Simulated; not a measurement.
# MgNH (triplet): PBE, BLYP, r2SCAN, B97M-V, PBE0, B3LYP over vertical spin and charge gaps, def2-QZVPP

Aim: run MgNH (triplet) with these functionals over vertical spin and charge gaps, and hold them against the top wave-function level at the same points.

Method: def2-QZVPP, all electrons in the functionals; program: unnamed code, Gaussian basis.

The runs, in order: PBE, BLYP, r2SCAN, B97M-V, PBE0, B3LYP, at charge 0, triplet; charge 0, singlet; charge 0, quintet; charge 1, doublet; charge 1, quartet.

2 further runs of the same task are left out: 2 set aside as unsound or not needed.

**1. The system**

The geometry is a PBE0/def2-TZVP stationary point (not a proven minimum).

3 atoms, charge 0, spin multiplicity 3.

Atoms are counted from 1 here; the program's logs count them from 0.

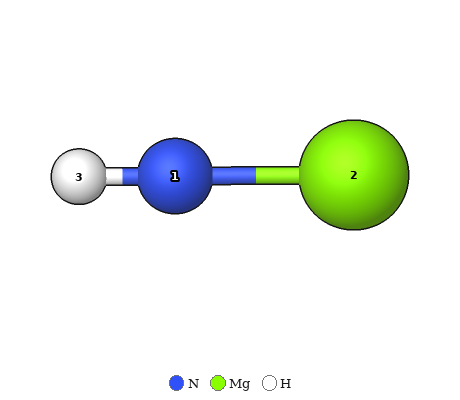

The geometry (nitrogen blue, magnesium green, hydrogen white); atoms are numbered from 1 in the order of the file.

No dispersion term is added; B97M-V holds VV10 nonlocal correlation. B3LYP takes the VWN-RPA correlation.

The geometry shown and the zero of energy belong to the point charge 0, triplet. The yardstick, UCCSD(T), and other wave-function levels (R restricted, U unrestricted, valence and pair active spaces) come from earlier runs.

**2. PBE, charge 0, triplet**

in.yaml reads:

```yaml
crystal:
  periodic: [false, false, false]
  atoms:
    - {symbol: N, position_ang: [0.000000, 0.000000, 0.290233]}
    - {symbol: Mg, position_ang: [0.000000, 0.000000, -1.591467]}
    - {symbol: H, position_ang: [0.000000, 0.000000, 1.301233]}
basis:
  gaussian: {orbitals: "def2-QZVPP.json"}
magnetization: {spin_polarized: true, initial_magnetization: 2}
hamiltonian: {xc: {name: PBE}}
output: {orbitals: {seedname: orbitals}}
```

Command:

```bash
$ dft run in.yaml --threads 1 --pin off --events-out ev --progress --plain --max-ram 2393MiB
```

What it wrote, cut to the lines that bear on the results:

```text
Functional definition: PBE
  name "PBE"
  cite "Perdew, Burke & Ernzerhof, Phys. Rev. Lett. 77, 3865 (1996) doi:10.1103/PhysRevLett.77.3865"
  parent pbe
[...]
609 factors; their error is unknown
[...]
mean field -6943.81847139 eV, -255.1806221344 hartree, gradient 2.8e-5 eV, S^2 2.003023; 5 other end points of the search recorded, 0 dependent functions left out
reference -6943.81851495 eV, -255.1806237352 hartree; 11, 9 occupied and 139, 141 virtual orbitals, 609 factors
Total energy: -6943.81851495 eV, -255.1806237352 hartree
```

Run time: 4.9 s. Hardware: 1 thread of AMD EPYC 7R43, shared host.

From the report: ⟨S²⟩ of the determinant 2.003 (pure triplet: 2.00).

**3. PBE, charge 0, singlet**

Edit in.yaml of step 2 so:

```diff
@@ -8,3 +8,3 @@
   gaussian: {orbitals: "def2-QZVPP.json"}
-magnetization: {spin_polarized: true, initial_magnetization: 2}
+magnetization: {spin_polarized: true, initial_magnetization: 0}
 hamiltonian: {xc: {name: PBE}}
```

Launched as before.

What it wrote, cut to the lines that bear on the results:

```text
Functional definition: PBE
  name "PBE"
  cite "Perdew, Burke & Ernzerhof, Phys. Rev. Lett. 77, 3865 (1996) doi:10.1103/PhysRevLett.77.3865"
  parent pbe
[...]
609 factors; their error is unknown
[...]
mean field -6943.77884805 eV, -255.1791660035 hartree, gradient 1.1e-5 eV, S^2 1.007654; 11 other end points of the search recorded, 0 dependent functions left out
reference -6943.77889118 eV, -255.1791675886 hartree; 10, 10 occupied and 140, 140 virtual orbitals, 609 factors
Total energy: -6943.77889118 eV, -255.1791675886 hartree
```

It took 19 s on 1 thread of AMD EPYC 7R43, shared host; peak memory 0.29 GiB.

From the report: ⟨S²⟩ of the determinant 1.008 (pure singlet: 0.00). The determinant is far from a pure spin state, so its energy mixes those of several spin states (harmless only where they are near-degenerate, as at dissociation).

From charge 0, triplet: +0.9 kcal/mol.

**4. PBE, charge 0, quintet**

Edit in.yaml of step 3 so:

```diff
@@ -8,3 +8,3 @@
   gaussian: {orbitals: "def2-QZVPP.json"}
-magnetization: {spin_polarized: true, initial_magnetization: 0}
+magnetization: {spin_polarized: true, initial_magnetization: 4}
 hamiltonian: {xc: {name: PBE}}
```

Same command.

What it wrote, cut to the lines that bear on the results:

```text
Functional definition: PBE
  name "PBE"
  cite "Perdew, Burke & Ernzerhof, Phys. Rev. Lett. 77, 3865 (1996) doi:10.1103/PhysRevLett.77.3865"
  parent pbe
[...]
609 factors; their error is unknown
[...]
mean field -6939.48335936 eV, -255.0213097058 hartree, gradient 7.9e-6 eV, S^2 6.004623; 7 other end points of the search recorded, 0 dependent functions left out
reference -6939.48340620 eV, -255.0213114270 hartree; 12, 8 occupied and 138, 142 virtual orbitals, 609 factors
Total energy: -6939.48340620 eV, -255.0213114270 hartree
```

Wall time 6.5 s (1 thread of AMD EPYC 7R43, shared host); peak memory 0.26 GiB.

From the report: ⟨S²⟩ of the determinant 6.005 (pure quintet: 6.00).

From charge 0, triplet: +100.0 kcal/mol.

**5. PBE, charge 1, doublet**

Edit in.yaml of step 4 so:

```diff
@@ -8,3 +8,4 @@
   gaussian: {orbitals: "def2-QZVPP.json"}
-magnetization: {spin_polarized: true, initial_magnetization: 4}
+total_charge: 1
+magnetization: {spin_polarized: true, initial_magnetization: 1}
 hamiltonian: {xc: {name: PBE}}
```

Same command.

What it wrote, cut to the lines that bear on the results:

```text
Functional definition: PBE
  name "PBE"
  cite "Perdew, Burke & Ernzerhof, Phys. Rev. Lett. 77, 3865 (1996) doi:10.1103/PhysRevLett.77.3865"
  parent pbe
[...]
609 factors; their error is unknown
[...]
mean field -6936.33156675 eV, -254.9054834636 hartree, gradient 1.4e-5 eV, S^2 0.958671; 15 other end points of the search recorded, 0 dependent functions left out
reference -6936.33160991 eV, -254.9054850499 hartree; 10, 9 occupied and 140, 141 virtual orbitals, 609 factors
Total energy: -6936.33160991 eV, -254.9054850499 hartree
```

Wall time 14 s (1 thread of AMD EPYC 7R43, shared host); peak memory 0.27 GiB.

From the report: ⟨S²⟩ of the determinant 0.959 (pure doublet: 0.75).

From charge 0, triplet: +172.7 kcal/mol.

**6. PBE, charge 1, quartet**

Edit in.yaml of step 5 so:

```diff
@@ -9,3 +9,3 @@
 total_charge: 1
-magnetization: {spin_polarized: true, initial_magnetization: 1}
+magnetization: {spin_polarized: true, initial_magnetization: 3}
 hamiltonian: {xc: {name: PBE}}
```

The command is unchanged.

What it wrote, cut to the lines that bear on the results:

```text
Functional definition: PBE
  name "PBE"
  cite "Perdew, Burke & Ernzerhof, Phys. Rev. Lett. 77, 3865 (1996) doi:10.1103/PhysRevLett.77.3865"
  parent pbe
[...]
609 factors; their error is unknown
[...]
mean field -6935.32275305 eV, -254.8684102439 hartree, gradient 6.6e-6 eV, S^2 3.754624; 0 other end points of the search recorded, 0 dependent functions left out
reference -6935.32279971 eV, -254.8684119587 hartree; 11, 8 occupied and 139, 142 virtual orbitals, 609 factors
Total energy: -6935.32279971 eV, -254.8684119587 hartree
```

Wall time 1.9 s (1 thread of AMD EPYC 7R43, shared host).

From the report: ⟨S²⟩ of the determinant 3.755 (pure quartet: 3.75).

From charge 0, triplet: +195.9 kcal/mol.

**7. BLYP, charge 0, triplet**

in.yaml reads:

```yaml
crystal:
  periodic: [false, false, false]
  atoms:
    - {symbol: N, position_ang: [0.000000, 0.000000, 0.290233]}
    - {symbol: Mg, position_ang: [0.000000, 0.000000, -1.591467]}
    - {symbol: H, position_ang: [0.000000, 0.000000, 1.301233]}
basis:
  gaussian: {orbitals: "def2-QZVPP.json"}
magnetization: {spin_polarized: true, initial_magnetization: 2}
hamiltonian: {xc: {name: BLYP}}
```

Same command.

What it wrote, cut to the lines that bear on the results:

```text
Functional definition: BLYP
  name "BLYP"
  cite "Becke, Phys. Rev. A 38, 3098 (1988) doi:10.1103/PhysRevA.38.3098"
  cite "Lee, Yang & Parr, Phys. Rev. B 37, 785 (1988) doi:10.1103/PhysRevB.37.785"
[...]
609 factors; their error is unknown
[...]
mean field -6948.89996155 eV, -255.3673634534 hartree, gradient 2.6e-5 eV, S^2 2.003325; 6 other end points of the search recorded, 0 dependent functions left out
reference -6948.90022761 eV, -255.3673732310 hartree; 11, 9 occupied and 139, 141 virtual orbitals, 609 factors
Total energy: -6948.90022761 eV, -255.3673732310 hartree
```

Wall time 6 s (1 thread of AMD EPYC 7R43, shared host).

From the report: ⟨S²⟩ of the determinant 2.003 (pure triplet: 2.00).

**8. BLYP, charge 0, singlet**

Edit in.yaml of step 7 so:

```diff
@@ -8,3 +8,3 @@
   gaussian: {orbitals: "def2-QZVPP.json"}
-magnetization: {spin_polarized: true, initial_magnetization: 2}
+magnetization: {spin_polarized: true, initial_magnetization: 0}
 hamiltonian: {xc: {name: BLYP}}
```

Launched as before.

What it wrote, cut to the lines that bear on the results:

```text
Functional definition: BLYP
  name "BLYP"
  cite "Becke, Phys. Rev. A 38, 3098 (1988) doi:10.1103/PhysRevA.38.3098"
  cite "Lee, Yang & Parr, Phys. Rev. B 37, 785 (1988) doi:10.1103/PhysRevB.37.785"
[...]
609 factors; their error is unknown
[...]
mean field -6948.86611450 eV, -255.3661195973 hartree, gradient 2.8e-6 eV, S^2 1.005558; 11 other end points of the search recorded, 0 dependent functions left out
reference -6948.86638038 eV, -255.3661293681 hartree; 10, 10 occupied and 140, 140 virtual orbitals, 609 factors
Total energy: -6948.86638038 eV, -255.3661293681 hartree
```

Wall time 20 s (1 thread of AMD EPYC 7R43, shared host); peak memory 0.27 GiB.

From the report: ⟨S²⟩ of the determinant 1.006 (pure singlet: 0.00). The determinant is far from a pure spin state, so its energy mixes those of several spin states (harmless only where they are near-degenerate, as at dissociation).

From charge 0, triplet: +0.8 kcal/mol.

**9. BLYP, charge 0, quintet**

Edit in.yaml of step 8 so:

```diff
@@ -8,3 +8,3 @@
   gaussian: {orbitals: "def2-QZVPP.json"}
-magnetization: {spin_polarized: true, initial_magnetization: 0}
+magnetization: {spin_polarized: true, initial_magnetization: 4}
 hamiltonian: {xc: {name: BLYP}}
```

The command is unchanged.

What it wrote, cut to the lines that bear on the results:

```text
Functional definition: BLYP
  name "BLYP"
  cite "Becke, Phys. Rev. A 38, 3098 (1988) doi:10.1103/PhysRevA.38.3098"
  cite "Lee, Yang & Parr, Phys. Rev. B 37, 785 (1988) doi:10.1103/PhysRevB.37.785"
[...]
609 factors; their error is unknown
[...]
mean field -6944.36817047 eV, -255.2008232029 hartree, gradient 8.9e-6 eV, S^2 6.004268; 7 other end points of the search recorded, 0 dependent functions left out
reference -6944.36845939 eV, -255.2008338208 hartree; 12, 8 occupied and 138, 142 virtual orbitals, 609 factors
Total energy: -6944.36845939 eV, -255.2008338208 hartree
```

It took 8 s on 1 thread of AMD EPYC 7R43, shared host; peak memory 0.28 GiB.

From the report: ⟨S²⟩ of the determinant 6.004 (pure quintet: 6.00).

From charge 0, triplet: +104.5 kcal/mol.

**10. BLYP, charge 1, doublet**

Edit in.yaml of step 9 so:

```diff
@@ -8,3 +8,4 @@
   gaussian: {orbitals: "def2-QZVPP.json"}
-magnetization: {spin_polarized: true, initial_magnetization: 4}
+total_charge: 1
+magnetization: {spin_polarized: true, initial_magnetization: 1}
 hamiltonian: {xc: {name: BLYP}}
```

Launched as before.

What it wrote, cut to the lines that bear on the results:

```text
Functional definition: BLYP
  name "BLYP"
  cite "Becke, Phys. Rev. A 38, 3098 (1988) doi:10.1103/PhysRevA.38.3098"
  cite "Lee, Yang & Parr, Phys. Rev. B 37, 785 (1988) doi:10.1103/PhysRevB.37.785"
[...]
609 factors; their error is unknown
[...]
mean field -6941.48862933 eV, -255.0950020180 hartree, gradient 3.5e-5 eV, S^2 1.014342; 14 other end points of the search recorded, 0 dependent functions left out
reference -6941.48890261 eV, -255.0950120606 hartree; 10, 9 occupied and 140, 141 virtual orbitals, 609 factors
Total energy: -6941.48890261 eV, -255.0950120606 hartree
```

It took 16 s on 1 thread of AMD EPYC 7R43, shared host; peak memory 0.27 GiB.

From the report: ⟨S²⟩ of the determinant 1.014 (pure doublet: 0.75).

From charge 0, triplet: +170.9 kcal/mol.

**11. BLYP, charge 1, quartet**

Edit in.yaml of step 10 so:

```diff
@@ -9,3 +9,3 @@
 total_charge: 1
-magnetization: {spin_polarized: true, initial_magnetization: 1}
+magnetization: {spin_polarized: true, initial_magnetization: 3}
 hamiltonian: {xc: {name: BLYP}}
```

Same command.

What it wrote, cut to the lines that bear on the results:

```text
Functional definition: BLYP
  name "BLYP"
  cite "Becke, Phys. Rev. A 38, 3098 (1988) doi:10.1103/PhysRevA.38.3098"
  cite "Lee, Yang & Parr, Phys. Rev. B 37, 785 (1988) doi:10.1103/PhysRevB.37.785"
[...]
609 factors; their error is unknown
[...]
mean field -6940.44530715 eV, -255.0566606351 hartree, gradient 1.2e-5 eV, S^2 3.754246; 0 other end points of the search recorded, 0 dependent functions left out
reference -6940.44558069 eV, -255.0566706875 hartree; 11, 8 occupied and 139, 142 virtual orbitals, 609 factors
Total energy: -6940.44558069 eV, -255.0566706875 hartree
```

Wall time 2.2 s (1 thread of AMD EPYC 7R43, shared host).

From the report: ⟨S²⟩ of the determinant 3.754 (pure quartet: 3.75).

From charge 0, triplet: +195.0 kcal/mol.

**12. r2SCAN, charge 0, triplet**

Edit in.yaml of step 11 so:

```diff
@@ -8,4 +8,3 @@
   gaussian: {orbitals: "def2-QZVPP.json"}
-total_charge: 1
-magnetization: {spin_polarized: true, initial_magnetization: 3}
-hamiltonian: {xc: {name: BLYP}}
+magnetization: {spin_polarized: true, initial_magnetization: 2}
+hamiltonian: {xc: {name: r2SCAN}}
```

Same command.

What it wrote, cut to the lines that bear on the results:

```text
Functional definition: r2SCAN
  name "r2SCAN"
  cite "Furness, Kaplan, Ning, Perdew & Sun, J. Phys. Chem. Lett. 11, 8208 (2020) doi:10.1021/acs.jpclett.0c02405"
  cite "Furness, Kaplan, Ning, Perdew & Sun, J. Phys. Chem. Lett. 11, 9248 (2020) doi:10.1021/acs.jpclett.0c03077"
  parent r2scan
[...]
609 factors; their error is unknown
[...]
mean field -6947.57176127 eV, -255.3185529935 hartree, gradient 7.0e-5 eV, S^2 2.005855; 1 other end points of the search recorded, 0 dependent functions left out
reference -6947.57178468 eV, -255.3185538538 hartree; 11, 9 occupied and 139, 141 virtual orbitals, 609 factors
Total energy: -6947.57178468 eV, -255.3185538538 hartree
```

Wall time 6 s (1 thread of AMD EPYC 7R43, shared host); peak memory 0.25 GiB.

From the report: ⟨S²⟩ of the determinant 2.006 (pure triplet: 2.00).

**13. r2SCAN, charge 0, singlet**

Edit in.yaml of step 12 so:

```diff
@@ -8,3 +8,3 @@
   gaussian: {orbitals: "def2-QZVPP.json"}
-magnetization: {spin_polarized: true, initial_magnetization: 2}
+magnetization: {spin_polarized: true, initial_magnetization: 0}
 hamiltonian: {xc: {name: r2SCAN}}
```

Same command.

What it wrote, cut to the lines that bear on the results:

```text
Functional definition: r2SCAN
  name "r2SCAN"
  cite "Furness, Kaplan, Ning, Perdew & Sun, J. Phys. Chem. Lett. 11, 8208 (2020) doi:10.1021/acs.jpclett.0c02405"
  cite "Furness, Kaplan, Ning, Perdew & Sun, J. Phys. Chem. Lett. 11, 9248 (2020) doi:10.1021/acs.jpclett.0c03077"
  parent r2scan
[...]
609 factors; their error is unknown
[...]
mean field -6947.52930650 eV, -255.3169928093 hartree, gradient 7.2e-5 eV, S^2 1.011658; 10 other end points of the search recorded, 0 dependent functions left out
reference -6947.52932958 eV, -255.3169936575 hartree; 10, 10 occupied and 140, 140 virtual orbitals, 609 factors
Total energy: -6947.52932958 eV, -255.3169936575 hartree
```

Run time: 32 s. Hardware: 1 thread of AMD EPYC 7R43, shared host; peak memory 0.34 GiB.

From the report: ⟨S²⟩ of the determinant 1.012 (pure singlet: 0.00). The determinant is far from a pure spin state, so its energy mixes those of several spin states (harmless only where they are near-degenerate, as at dissociation).

From charge 0, triplet: +1.0 kcal/mol.

**14. r2SCAN, charge 0, quintet**

Edit in.yaml of step 13 so:

```diff
@@ -8,3 +8,3 @@
   gaussian: {orbitals: "def2-QZVPP.json"}
-magnetization: {spin_polarized: true, initial_magnetization: 0}
+magnetization: {spin_polarized: true, initial_magnetization: 4}
 hamiltonian: {xc: {name: r2SCAN}}
```

Same command.

What it wrote, cut to the lines that bear on the results:

```text
Functional definition: r2SCAN
  name "r2SCAN"
  cite "Furness, Kaplan, Ning, Perdew & Sun, J. Phys. Chem. Lett. 11, 8208 (2020) doi:10.1021/acs.jpclett.0c02405"
  cite "Furness, Kaplan, Ning, Perdew & Sun, J. Phys. Chem. Lett. 11, 9248 (2020) doi:10.1021/acs.jpclett.0c03077"
  parent r2scan
[...]
609 factors; their error is unknown
[...]
mean field -6943.38708253 eV, -255.1647688863 hartree, gradient 1.0e-5 eV, S^2 6.008759; 7 other end points of the search recorded, 0 dependent functions left out
reference -6943.38710948 eV, -255.1647698764 hartree; 12, 8 occupied and 138, 142 virtual orbitals, 609 factors
Total energy: -6943.38710948 eV, -255.1647698764 hartree
```

It took 16 s on 1 thread of AMD EPYC 7R43, shared host; peak memory 0.28 GiB.

From the report: ⟨S²⟩ of the determinant 6.009 (pure quintet: 6.00).

From charge 0, triplet: +96.5 kcal/mol.

**15. r2SCAN, charge 1, doublet**

Edit in.yaml of step 14 so:

```diff
@@ -8,3 +8,4 @@
   gaussian: {orbitals: "def2-QZVPP.json"}
-magnetization: {spin_polarized: true, initial_magnetization: 4}
+total_charge: 1
+magnetization: {spin_polarized: true, initial_magnetization: 1}
 hamiltonian: {xc: {name: r2SCAN}}
```

Same command.

What it wrote, cut to the lines that bear on the results:

```text
Functional definition: r2SCAN
  name "r2SCAN"
  cite "Furness, Kaplan, Ning, Perdew & Sun, J. Phys. Chem. Lett. 11, 8208 (2020) doi:10.1021/acs.jpclett.0c02405"
  cite "Furness, Kaplan, Ning, Perdew & Sun, J. Phys. Chem. Lett. 11, 9248 (2020) doi:10.1021/acs.jpclett.0c03077"
  parent r2scan
[...]
609 factors; their error is unknown
[...]
mean field -6940.09966451 eV, -255.0439585021 hartree, gradient 5.1e-6 eV, S^2 0.759273; 12 other end points of the search recorded, 0 dependent functions left out
reference -6940.09967901 eV, -255.0439590350 hartree; 10, 9 occupied and 140, 141 virtual orbitals, 609 factors
Total energy: -6940.09967901 eV, -255.0439590350 hartree
```

Run time: 25 s. Hardware: 1 thread of AMD EPYC 7R43, shared host; peak memory 0.33 GiB.

From the report: ⟨S²⟩ of the determinant 0.759 (pure doublet: 0.75).

From charge 0, triplet: +172.3 kcal/mol.

**16. r2SCAN, charge 1, quartet**

Edit in.yaml of step 15 so:

```diff
@@ -9,3 +9,3 @@
 total_charge: 1
-magnetization: {spin_polarized: true, initial_magnetization: 1}
+magnetization: {spin_polarized: true, initial_magnetization: 3}
 hamiltonian: {xc: {name: r2SCAN}}
```

Launched as before.

What it wrote, cut to the lines that bear on the results:

```text
Functional definition: r2SCAN
  name "r2SCAN"
  cite "Furness, Kaplan, Ning, Perdew & Sun, J. Phys. Chem. Lett. 11, 8208 (2020) doi:10.1021/acs.jpclett.0c02405"
  cite "Furness, Kaplan, Ning, Perdew & Sun, J. Phys. Chem. Lett. 11, 9248 (2020) doi:10.1021/acs.jpclett.0c03077"
  parent r2scan
[...]
609 factors; their error is unknown
[...]
mean field -6939.23192760 eV, -255.0120697588 hartree, gradient 3.7e-5 eV, S^2 3.758719; 0 other end points of the search recorded, 0 dependent functions left out
reference -6939.23194295 eV, -255.0120703230 hartree; 11, 8 occupied and 139, 142 virtual orbitals, 609 factors
Total energy: -6939.23194295 eV, -255.0120703230 hartree
```

Run time: 3.4 s. Hardware: 1 thread of AMD EPYC 7R43, shared host.

From the report: ⟨S²⟩ of the determinant 3.759 (pure quartet: 3.75).

From charge 0, triplet: +192.3 kcal/mol.

**17. B97M-V, charge 0, triplet**

Edit in.yaml of step 16 so:

```diff
@@ -8,4 +8,3 @@
   gaussian: {orbitals: "def2-QZVPP.json"}
-total_charge: 1
-magnetization: {spin_polarized: true, initial_magnetization: 3}
-hamiltonian: {xc: {name: r2SCAN}}
+magnetization: {spin_polarized: true, initial_magnetization: 2}
+hamiltonian: {xc: {name: B97M-V}}
```

Same command.

What it wrote, cut to the lines that bear on the results:

```text
Functional definition: B97M-V
  name "B97M-V"
  cite "Mardirossian & Head-Gordon, J. Chem. Phys. 142, 074111 (2015) doi:10.1063/1.4907719"
  cite "Becke, J. Chem. Phys. 107, 8554 (1997) doi:10.1063/1.475007"
  cite "Vydrov & Van Voorhis, J. Chem. Phys. 133, 244103 (2010) doi:10.1063/1.3521275"
  # Of w^i u^j: cxij and so on, Table III.
[...]
  gx(w, u) = cx00 + cx01*u + cx02*u^2 + (cx10 + cx11*u)*w
[...]
  gos(w, u) = cos00 + cos01*u + cos03*u^3 + cos10*w + cos32*w^3*u^2
[...]
      + integral(e_c_pw_mod_opposite_spin*gos(b97_w_opposite, b97_u_opposite)) + vv10(b, c)
609 factors; their error is unknown
[...]
mean field -6947.47331580 eV, -255.3149351890 hartree, gradient 3.4e-5 eV, S^2 2.005511; 1 other end points of the search recorded, 0 dependent functions left out
reference -6947.47337646 eV, -255.3149374184 hartree; 11, 9 occupied and 139, 141 virtual orbitals, 609 factors
Total energy: -6947.47337646 eV, -255.3149374184 hartree
```

Wall time 11 s (1 thread of AMD EPYC 7R43, shared host); peak memory 0.31 GiB.

From the report: ⟨S²⟩ of the determinant 2.006 (pure triplet: 2.00).

**18. B97M-V, charge 0, singlet**

Edit in.yaml of step 17 so:

```diff
@@ -8,3 +8,3 @@
   gaussian: {orbitals: "def2-QZVPP.json"}
-magnetization: {spin_polarized: true, initial_magnetization: 2}
+magnetization: {spin_polarized: true, initial_magnetization: 0}
 hamiltonian: {xc: {name: B97M-V}}
```

Launched as before.

What it wrote, cut to the lines that bear on the results:

```text
Functional definition: B97M-V
  name "B97M-V"
  cite "Mardirossian & Head-Gordon, J. Chem. Phys. 142, 074111 (2015) doi:10.1063/1.4907719"
  cite "Becke, J. Chem. Phys. 107, 8554 (1997) doi:10.1063/1.475007"
  cite "Vydrov & Van Voorhis, J. Chem. Phys. 133, 244103 (2010) doi:10.1063/1.3521275"
  # Of w^i u^j: cxij and so on, Table III.
[...]
  gx(w, u) = cx00 + cx01*u + cx02*u^2 + (cx10 + cx11*u)*w
[...]
  gos(w, u) = cos00 + cos01*u + cos03*u^3 + cos10*w + cos32*w^3*u^2
[...]
      + integral(e_c_pw_mod_opposite_spin*gos(b97_w_opposite, b97_u_opposite)) + vv10(b, c)
609 factors; their error is unknown
[...]
mean field -6947.40176525 eV, -255.3123057548 hartree, gradient 1.1e-5 eV, S^2 1.010569; 10 other end points of the search recorded, 0 dependent functions left out
reference -6947.40182571 eV, -255.3123079766 hartree; 10, 10 occupied and 140, 140 virtual orbitals, 609 factors
Total energy: -6947.40182571 eV, -255.3123079766 hartree
```

It took 53 s on 1 thread of AMD EPYC 7R43, shared host; peak memory 0.4 GiB.

From the report: ⟨S²⟩ of the determinant 1.011 (pure singlet: 0.00). The determinant is far from a pure spin state, so its energy mixes those of several spin states (harmless only where they are near-degenerate, as at dissociation).

From charge 0, triplet: +1.6 kcal/mol.

(Part 1 of 2 ends here.)
